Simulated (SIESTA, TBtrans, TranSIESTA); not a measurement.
# Transport through point contact of two Ir(111) tips, apexes (Ir and Ir) 3.09 Å apart as built, 3 x 3 cell (relaxed at zero bias, lead layers held), part 3 of 4

The experiment to be met: low-temperature conductance histograms of Rh, Pd, Ir and Pt show a single peak, centred between 1.5 and 2.5 G0, taken as a one-atom contact (Quantum properties of atomic-sized conductors (review, 2002), arXiv cond-mat/0208239). Aim: how much does the transmission of point contact of two Ir(111) tips, apexes (Ir and Ir) 3.09 Å apart as built, 3 x 3 cell (relaxed at zero bias, lead layers held) hang on the level of theory, and what does each level cost? The current runs along the third cell vector; the first and last atoms are layers of the leads.

SIESTA 5.4.2, TBtrans 5.4.2 and TranSIESTA 5.4.2; PBE, numerical atomic orbitals (SZP), PseudoDojo norm-conserving files converted to PSML; other levels are named step by step (the session's first sound run).

So far, conductance (G₀): step 5 (T(E) at 0 V, case PBE, SZP, periodic) 0.699; step 7 (case basis SZ) 0.0187. Also open channels of the lead: step 5 13.6.

### Step 8. The junction at zero bias, case basis DZP

This step: PBE, numerical atomic orbitals (DZP), PseudoDojo norm-conserving files converted to PSML; periodic run of the junction (SIESTA 5.4.2).

Changed here: basis DZP. A smaller basis is cheaper as a rule and a larger one more complete; the conductance shows what that is worth. The electrode was run again at this level first.

The input, DEV.fdf:

```
SystemLabel DEV
NumberOfAtoms 71
NumberOfSpecies 1
%block ChemicalSpeciesLabel
  1 77 Ir
%endblock ChemicalSpeciesLabel
LatticeConstant 1.0 Ang
%block LatticeVectors
  8.209510 0.000000 0.000000
  4.104755 7.109644 0.000000
  0.000000 0.000000 25.210021
%endblock LatticeVectors
AtomicCoordinatesFormat Ang
%block AtomicCoordinatesAndAtomicSpecies
  0.000000 0.000000 1.117173 1
  1.368252 2.369881 1.117173 1
  2.736503 4.739763 1.117173 1
  2.736503 0.000000 1.117173 1
  4.104755 2.369881 1.117173 1
  5.473006 4.739763 1.117173 1
  5.473006 0.000000 1.117173 1
  6.841258 2.369881 1.117173 1
  8.209510 4.739763 1.117173 1
  1.368252 0.789960 3.351518 1
  2.736503 3.159842 3.351518 1
  4.104755 5.529723 3.351518 1
  4.104755 0.789960 3.351518 1
  5.473006 3.159842 3.351518 1
  6.841258 5.529723 3.351518 1
  6.841258 0.789960 3.351518 1
  8.209510 3.159842 3.351518 1
  9.577761 5.529723 3.351518 1
  2.736503 1.579921 5.585864 1
  4.104755 3.949802 5.585864 1
  5.473006 6.319684 5.585864 1
  5.473006 1.579921 5.585864 1
  6.841258 3.949802 5.585864 1
  8.209510 6.319684 5.585864 1
  8.209510 1.579921 5.585864 1
  9.577761 3.949802 5.585864 1
  10.946013 6.319684 5.585864 1
  5.472788 4.626294 7.616903 1
  4.202216 2.426151 7.616571 1
  6.742882 2.426427 7.616903 1
  5.472531 3.159568 9.583458 1
  5.472599 3.159607 13.395519 1
  5.472640 4.626197 15.365263 1
  4.201951 2.425998 15.365451 1
  6.742724 2.426347 15.365263 1
  2.736503 1.579921 17.389811 1
  4.104755 3.949802 17.389811 1
  5.473006 6.319684 17.389811 1
  5.473006 1.579921 17.389811 1
  6.841258 3.949802 17.389811 1
  8.209510 6.319684 17.389811 1
  8.209510 1.579921 17.389811 1
  9.577761 3.949802 17.389811 1
  10.946013 6.319684 17.389811 1
  0.000000 0.000000 19.624157 1
  1.368252 2.369881 19.624157 1
  2.736503 4.739763 19.624157 1
  2.736503 0.000000 19.624157 1
  4.104755 2.369881 19.624157 1
  5.473006 4.739763 19.624157 1
  5.473006 0.000000 19.624157 1
  6.841258 2.369881 19.624157 1
  8.209510 4.739763 19.624157 1
  1.368252 0.789960 21.858503 1
  2.736503 3.159842 21.858503 1
  4.104755 5.529723 21.858503 1
  4.104755 0.789960 21.858503 1
  5.473006 3.159842 21.858503 1
  6.841258 5.529723 21.858503 1
  6.841258 0.789960 21.858503 1
  8.209510 3.159842 21.858503 1
  9.577761 5.529723 21.858503 1
  2.736503 1.579921 24.092848 1
  4.104755 3.949802 24.092848 1
  5.473006 6.319684 24.092848 1
  5.473006 1.579921 24.092848 1
  6.841258 3.949802 24.092848 1
  8.209510 6.319684 24.092848 1
  8.209510 1.579921 24.092848 1
  9.577761 3.949802 24.092848 1
  10.946013 6.319684 24.092848 1
%endblock AtomicCoordinatesAndAtomicSpecies
XC.Functional GGA
XC.Authors PBE
PAO.BasisSize DZP
PAO.EnergyShift 0.01 Ry
PAO.SplitNorm 0.15
Mesh.Cutoff 300 Ry
ElectronicTemperature 300 K
Spin non-polarized
MaxSCFIterations 200
SCF.MustConverge true
SCF.DM.Tolerance 0.0001
SCF.H.Tolerance 0.001 eV
SCF.Mixer.Method Pulay
SCF.Mixer.Weight 0.05
SCF.Mixer.History 10
WriteMullikenPop 1
%block kgrid.MonkhorstPack
  4 0 0 0.0
  0 4 0 0.0
  0 0 2 0.0
%endblock kgrid.MonkhorstPack
%block TS.Elecs
  Left
  Right
%endblock TS.Elecs
%block TS.Elec.Left
  HS ELEC.TSHS
  chemical-potential Left
  semi-inf-direction -A3
  electrode-position 1
  bulk false
  Eta 0.0001 eV
  Out-of-core true
  tbt.Out-of-core false
%endblock TS.Elec.Left
%block TS.Elec.Right
  HS ELEC.TSHS
  chemical-potential Right
  semi-inf-direction +A3
  electrode-position end -1
  bulk false
  Eta 0.0001 eV
  Out-of-core true
  tbt.Out-of-core false
%endblock TS.Elec.Right
%block TS.ChemPots
  Left
  Right
%endblock TS.ChemPots
%block TS.ChemPot.Left
  mu V/2
  contour.eq
    begin
      C-Left
      T-Left
    end
%endblock TS.ChemPot.Left
%block TS.Contour.C-Left
  part circle
  from -120.0 eV + V/2 to -10 kT + V/2
  points 40
  method g-legendre
%endblock TS.Contour.C-Left
%block TS.Contour.T-Left
  part tail
  from prev to inf
  points 10
  method g-fermi
%endblock TS.Contour.T-Left
%block TS.ChemPot.Right
  mu -V/2
  contour.eq
    begin
      C-Right
      T-Right
    end
%endblock TS.ChemPot.Right
%block TS.Contour.C-Right
  part circle
  from -120.0 eV - V/2 to -10 kT - V/2
  points 40
  method g-legendre
%endblock TS.Contour.C-Right
%block TS.Contour.T-Right
  part tail
  from prev to inf
  points 10
  method g-fermi
%endblock TS.Contour.T-Right
TS.Elecs.Neglect.Principal true
TS.Contours.Eq.Pole 2.5 eV
%block TS.Contours.nEq
  neq
%endblock TS.Contours.nEq
%block TS.Contour.nEq.neq
  part line
  from -|V|/2 - 5 kT to |V|/2 + 5 kT
  delta 0.02 eV
  method mid-rule
%endblock TS.Contour.nEq.neq
SaveElectrostaticPotential true
DM.UseSaveDM true
SolutionMethod diagon
TS.HS.Save true
```

Launch:

```bash
$ OMP_NUM_THREADS=1 mpirun -n 8 siesta DEV.fdf > dzp.scf0.out
```

Log:

```text
[...]
initatomlists: Number of atoms, orbitals, and projectors:     71  1349  2272
siesta: k-grid: Number of k-points = 23
Attempting to read DM from file... Failed...
InitMesh: MESH = 80 x 80 x 270 = 1728000
[...]
iscf     Eharris(eV)        E_KS(eV)     FreeEng(eV)     dDmax    Ef(eV) dHmax(eV)
[...]
scf:   32  -222364.103800  -222364.103806  -222364.249949  0.000071 -2.187949  0.003346
   scf:   33  -222364.103820  -222364.103813  -222364.249951  0.000124 -2.188135  0.002002
   scf:   34  -222364.103821  -222364.103817  -222364.249951  0.000093 -2.188302  0.001060
   scf:   35  -222364.103815  -222364.103816  -222364.249951  0.000026 -2.188328  0.000720
[...]
SCF Convergence by DM+H criterion
max |DM_out - DM_in|         :     0.0000262533
max |H_out - H_in|      (eV) :     0.0007200799
SCF cycle converged after 35 iterations
siesta:         Total = -222364.103816
siesta:         Fermi =      -2.188328
dhscf: Vacuum level (max, mean) =    2.038612    1.660349 eV
Job completed
```

It took 21 min on 8 MPI ranks of Arm Neoverse V2, shared host; peak memory 2.4 GiB.

The largest force on an atom between the electrode layers is 3.4 eV/Å.

### Step 9. Transmission at zero bias, case basis DZP

This step: PBE, numerical atomic orbitals (DZP), PseudoDojo norm-conserving files converted to PSML; Hamiltonian of the periodic cell between leads' self-energies (TBtrans 5.4.2).

The input, TBT.fdf:

```
TS.Voltage 0 eV
TBT.HS DEV.TSHS
%block TBT.k
  4 0 0 0.0
  0 4 0 0.0
  0 0 1 0.0
%endblock TBT.k
%block TBT.Contour.line
  from -1.02 eV to 1.02 eV
  delta 0.04 eV
  method mid-rule
%endblock TBT.Contour.line
TBT.T.Bulk true
TBT.DOS.Gf true
TBT.T.Eig 5
TBT.Elecs.Eta 0.0001 eV
%include DEV.fdf
```

Launch:

```bash
$ OMP_NUM_THREADS=1 mpirun -n 8 tbtrans TBT.fdf > dzp.tbt0.out
```

Log:

```text
[set-up: chosen lines alone; mixer, timer, moment and ruler lines and repeats of a warning are left out throughout]
                           *  WELCOME TO TBtrans  *
reinit: Reading from file TBT.fdf
reinit: System Label: DEV
tbt: Number of transport k-points = 10
tbt: Electronic temperature (reference)             =  300.0000 K
tbt: No applied bias
tbt:           >> Electrodes <<
tbt: >> Left
tbt:   Chemical shift                               =    0.000000 eV
tbt:   Electronic temperature                       =  300.000000 K
[...]
tbt:   Electronic temperature                       =  300.000000 K
tbt:   Electrode self-energy imaginary Eta          =  0.1000E-03 eV
ts:              >> TBtrans contour <<
 Left principal cell is perfect!
 Right principal cell is perfect!
Region (17): [A]-device
  [ 28 -- 44 ]
  [ 1 -- 27 ]
  [ 28 -- 32 ]
  [ 45 -- 71 ]
  [ 32 -- 44 ]
Region (2): [TRI] device region
tbt: [memory] sum of electrode and sparse: 77.269 MB
tbt: Estimated file size of DEV.TBT.nc: 2.653 MB
[...]
Currents (ensure entire Fermi function window):
Left -> Right, V [V] / I [A]:  0.00000     V /  0.00000     A
Left -> Right, V [V] / P [W]:  0.00000     V /  0.00000     W
```

The job ended after 17 min (8 MPI ranks; peak memory 1.6 GiB).

One spin. The transmission by energy, zero at the Fermi level:

```
energy (eV)  transmission
     -1.000         0.159
     -0.880         0.154
     -0.760         0.277
     -0.640         0.198
     -0.520         0.301
     -0.400         0.433
     -0.280         0.702
     -0.160         0.807
     -0.120         0.829
     -0.040         0.771
      0.000         0.716
      0.040         0.669
      0.160         0.794
      0.280         0.900
      0.400          1.11
      0.520          1.41
      0.600          1.59
      0.640          1.49
      0.760          1.14
      0.880          1.05
      1.000          1.03
```

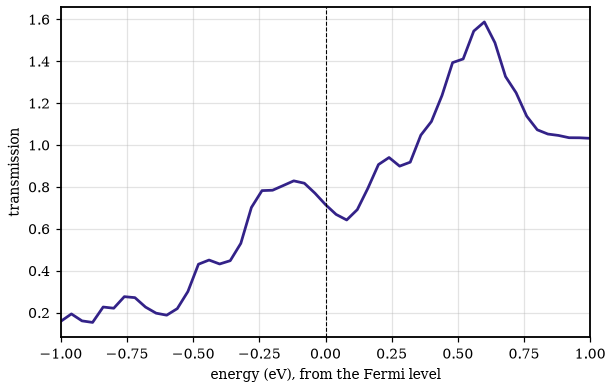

Transmission, plotted against energy.

The conductance is 0.722 G0, 3.3 % over that of the case PBE, SZP, periodic. At the Fermi level one eigenchannel carries it, with T = 0.71 (means over the transverse mesh).

### Step 10. Self-consistent junction, 0 V, case functional LDA

This step: LDA, numerical atomic orbitals (SZP), PseudoDojo norm-conserving files converted to PSML; periodic run of the junction (SIESTA 5.4.2).

Changed here: functional LDA. The functional moves the levels of the channel against the Fermi level. The electrode was run again at this level first.

DEV.fdf: that of step 8 with these lines changed.

```diff
@@ -86,5 +86,5 @@
 %endblock AtomicCoordinatesAndAtomicSpecies
-XC.Functional GGA
-XC.Authors PBE
-PAO.BasisSize DZP
+XC.Functional LDA
+XC.Authors PW92
+PAO.BasisSize SZP
 PAO.EnergyShift 0.01 Ry
```

Launch:

```bash
$ OMP_NUM_THREADS=1 mpirun -n 8 siesta DEV.fdf > lda.scf0.out
```

Log:

```text
[...]
initatomlists: Number of atoms, orbitals, and projectors:     71   923  2272
siesta: k-grid: Number of k-points = 23
Attempting to read DM from file... Failed...
InitMesh: MESH = 80 x 80 x 270 = 1728000
[...]
iscf     Eharris(eV)        E_KS(eV)     FreeEng(eV)     dDmax    Ef(eV) dHmax(eV)
[...]
scf:   25  -221914.403977  -221914.403970  -221914.544596  0.000057 -1.546526  0.002509
   scf:   26  -221914.403975  -221914.403973  -221914.544598  0.000045 -1.546626  0.001493
   scf:   27  -221914.403986  -221914.403980  -221914.544599  0.000026 -1.546565  0.001159
   scf:   28  -221914.403985  -221914.403982  -221914.544600  0.000030 -1.546609  0.000753
[...]
SCF Convergence by DM+H criterion
max |DM_out - DM_in|         :     0.0000298845
max |H_out - H_in|      (eV) :     0.0007529783
SCF cycle converged after 28 iterations
siesta:         Total = -221914.403982
siesta:         Fermi =      -1.546609
dhscf: Vacuum level (max, mean) =    1.979079    1.264855 eV
Job completed
```

It took 7 min on 8 MPI ranks; peak memory 2 GiB.

The largest force on an atom between the electrode layers is 2.6 eV/Å.

### Step 11. Transmission at zero bias, case functional LDA

This step: LDA, numerical atomic orbitals (SZP), PseudoDojo norm-conserving files converted to PSML; Hamiltonian of the periodic cell between leads' self-energies (TBtrans 5.4.2).

TBT.fdf is that of step 9.

Launch:

```bash
$ OMP_NUM_THREADS=1 mpirun -n 8 tbtrans TBT.fdf > lda.tbt0.out
```

Log:

```text
[set-up: chosen lines alone; mixer, timer, moment and ruler lines and repeats of a warning are left out throughout]
                           *  WELCOME TO TBtrans  *
reinit: Reading from file TBT.fdf
reinit: System Label: DEV
tbt: Number of transport k-points = 10
tbt: Electronic temperature (reference)             =  300.0000 K
tbt: No applied bias
tbt:           >> Electrodes <<
tbt: >> Left
tbt:   Chemical shift                               =    0.000000 eV
tbt:   Electronic temperature                       =  300.000000 K
[...]
tbt:   Electronic temperature                       =  300.000000 K
tbt:   Electrode self-energy imaginary Eta          =  0.1000E-03 eV
ts:              >> TBtrans contour <<
 Left principal cell is perfect!
 Right principal cell is perfect!
Region (17): [A]-device
  [ 28 -- 44 ]
  [ 1 -- 27 ]
  [ 28 -- 31 ]
  [ 45 -- 71 ]
  [ 32 -- 44 ]
Region (2): [TRI] device region
tbt: [memory] sum of electrode and sparse: 36.470 MB
tbt: Estimated file size of DEV.TBT.nc: 1.822 MB
[...]
Currents (ensure entire Fermi function window):
Left -> Right, V [V] / I [A]:  0.00000     V /  0.00000     A
Left -> Right, V [V] / P [W]:  0.00000     V /  0.00000     W
```

Wall time 4.5 min (8 MPI ranks); peak memory 0.89 GiB.

One spin. Table of transmission by energy, zero at the Fermi level:

```
energy (eV)  transmission
     -1.000         0.183
     -0.800         0.234
     -0.600         0.223
     -0.400         0.510
     -0.200         0.826
     -0.160         0.849
      0.000         0.694
      0.200         0.934
      0.400          1.04
      0.600          1.67
      0.640          1.69
      0.800          1.08
      1.000          1.03
```

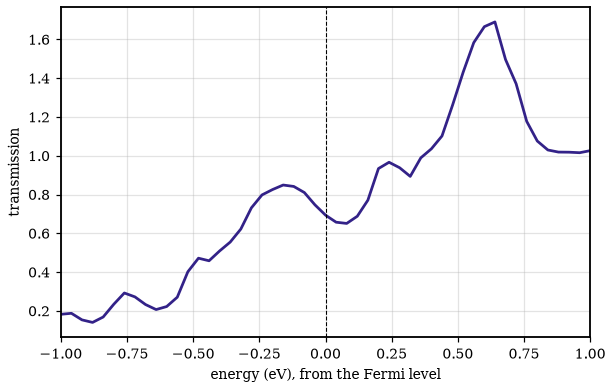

Transmission against energy.

The conductance is 0.707 G0, 1.1 % over that of the case PBE, SZP, periodic. The largest eigenchannels at the Fermi level pass 0.68 and 0.013 (means over the transverse mesh).

### Step 12. T(E) at 0 V, case transverse k mesh 1×1

This step: PBE, numerical atomic orbitals (SZP), PseudoDojo norm-conserving files converted to PSML; Hamiltonian of the periodic cell between leads' self-energies (TBtrans 5.4.2).

Changed here: transverse k mesh 1×1. Tunnelling and scattering vary across the zone, so the transverse mesh is tested.

TBT.fdf: that of step 11 with these lines changed.

```diff
@@ -3,4 +3,4 @@
 %block TBT.k
-  4 0 0 0.0
-  0 4 0 0.0
+  1 0 0 0.0
+  0 1 0 0.0
   0 0 1 0.0
```

Launch:

```bash
$ OMP_NUM_THREADS=1 mpirun -n 8 tbtrans TBT.fdf > gamma.tbt0.out
```

Log:

```text
[set-up: chosen lines alone; mixer, timer, moment and ruler lines and repeats of a warning are left out throughout]
                           *  WELCOME TO TBtrans  *
reinit: Reading from file TBT.fdf
reinit: System Label: DEV
tbt: Number of transport k-points = 1
tbt: Electronic temperature (reference)             =  300.0000 K
tbt: No applied bias
tbt:           >> Electrodes <<
tbt: >> Left
tbt:   Chemical shift                               =    0.000000 eV
tbt:   Electronic temperature                       =  300.000000 K
[...]
tbt:   Electronic temperature                       =  300.000000 K
tbt:   Electrode self-energy imaginary Eta          =  0.1000E-03 eV
ts:              >> TBtrans contour <<
 Left principal cell is perfect!
 Right principal cell is perfect!
Region (17): [A]-device
  [ 28 -- 44 ]
  [ 1 -- 27 ]
  [ 28 -- 32 ]
  [ 45 -- 71 ]
  [ 32 -- 44 ]
Region (2): [TRI] device region
tbt: [memory] sum of electrode and sparse: 36.561 MB
tbt: Estimated file size of DEV.TBT.nc: 195.836 kB
[...]
Currents (ensure entire Fermi function window):
Left -> Right, V [V] / I [A]:  0.00000     V /  0.00000     A
Left -> Right, V [V] / P [W]:  0.00000     V /  0.00000     W
```

The job ended after 28 s (8 MPI ranks; peak memory 0.89 GiB).

One spin. Transmission against energy, zero at the Fermi level:

```
energy (eV)  transmission
     -1.000       0.00428
     -0.960         0.235
     -0.880       0.00996
     -0.760       0.00825
     -0.640        0.0455
     -0.520         0.558
     -0.400         0.731
     -0.280         0.726
     -0.160         0.898
     -0.040         0.931
      0.000         0.909
      0.040         0.914
      0.160         0.983
      0.280          1.01
      0.400         0.991
      0.520          1.23
      0.640          2.74
      0.760          1.20
      0.880          1.05
      1.000         0.980
```

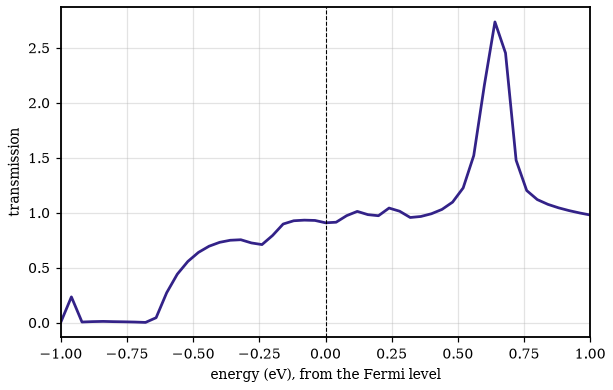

Transmission against energy.

The conductance is 0.924 G0, 32 % over that of the case PBE, SZP, periodic. At the Fermi level one eigenchannel carries it, with T = 0.90.

### Step 13. Self-consistent junction, 0 V

This step: PBE, numerical atomic orbitals (SZP), PseudoDojo norm-conserving files converted to PSML; open system by non-equilibrium Green functions (TranSIESTA 5.4.2).

Changed here: open boundaries. A periodic run needs no contour and no self-energies in its cycle; at zero bias it agrees with the open one where the leads screen well.

DEV.fdf: that of step 10 with these lines changed.

```diff
@@ -86,4 +86,4 @@
 %endblock AtomicCoordinatesAndAtomicSpecies
-XC.Functional LDA
-XC.Authors PW92
+XC.Functional GGA
+XC.Authors PBE
 PAO.BasisSize SZP
@@ -96,4 +96,6 @@
 SCF.MustConverge true
-SCF.DM.Tolerance 0.0001
-SCF.H.Tolerance 0.001 eV
+SCF.DM.Tolerance 0.002
+SCF.H.Tolerance 0.03 eV
+TS.SCF.DM.Tolerance 0.0001
+TS.SCF.H.Tolerance 2.205e-04 Ry
 SCF.Mixer.Method Pulay
@@ -188,3 +190,5 @@
 DM.UseSaveDM true
-SolutionMethod diagon
-TS.HS.Save true
+SolutionMethod transiesta
+TS.Voltage 0 eV
+TS.SCF.dQ.Converge false
+TS.Contours.nEq.Eta 0.005 eV
```

Launch:

```bash
$ OMP_NUM_THREADS=1 mpirun -n 8 siesta DEV.fdf > open.scf0.out
```

Log:

```text
[...]
initatomlists: Number of atoms, orbitals, and projectors:     71   923  2272
siesta: k-grid: Number of k-points = 23
ts: Voltage                                         =    0.0000 Volts
Attempting to read DM, EDM from TSDE file... Failed...
Attempting to read DM from file... Failed...
InitMesh: MESH = 80 x 80 x 270 = 1728000
[...]
iscf     Eharris(eV)        E_KS(eV)     FreeEng(eV)     dDmax    Ef(eV) dHmax(eV)
[...]
ts-scf:   11  -222346.971501  -222343.503577  -222343.503577  0.016590 -2.100744  0.863413
ts-q:   279.961   452.552     2.864   451.102     6.505 -0.750E+01
ts-scf:   12  -222350.028983  -222347.202348  -222347.202348  0.018745 -2.100744  0.571914
ts-q:   279.900   452.524     2.869   451.102     6.505 -0.758E+01
ts-scf:   13  -222346.641580  -222346.905182  -222346.905182  0.004581 -2.100744  0.286737
ts-q:   279.642   452.317     2.874   450.893     6.518 -0.824E+01
ts-scf:   14  -222343.333805  -222344.901058  -222344.901058  0.008633 -2.100744  0.563944
[...]
Total charge                  [Q]  :   1195.28847
Excess charge                [dQ]  : -1.17115E+01
siesta:         Total = -222259.806773
siesta:         Fermi =      -2.100744
dhscf: Vacuum level (max, mean) =    7.656236    6.648644 eV
Job completed
```

It took 14 min on 8 MPI ranks; peak memory 2.3 GiB.

The run finished with changed settings (negf = true); it serves as a test.

The cycle met its tolerances with 12 electrons missing, so this case is not a sound solution and its transmission is not used. The charge balance is the check that shows it.

(Part 3 of 4 ends here.)

[Logs are printed without paths, hosts, clocks, repeated set-up lines and the standing remarks that a program may print on its own settings, such as how far it seeks lower states.]

[Hosts, paths, dates, database ids (printed as entryN), source tags and the programs' standing remarks are cut or masked in the printed files.]

[The hand estimate by Mott's formula is printed only where it lies within 25 % of the full integral.]
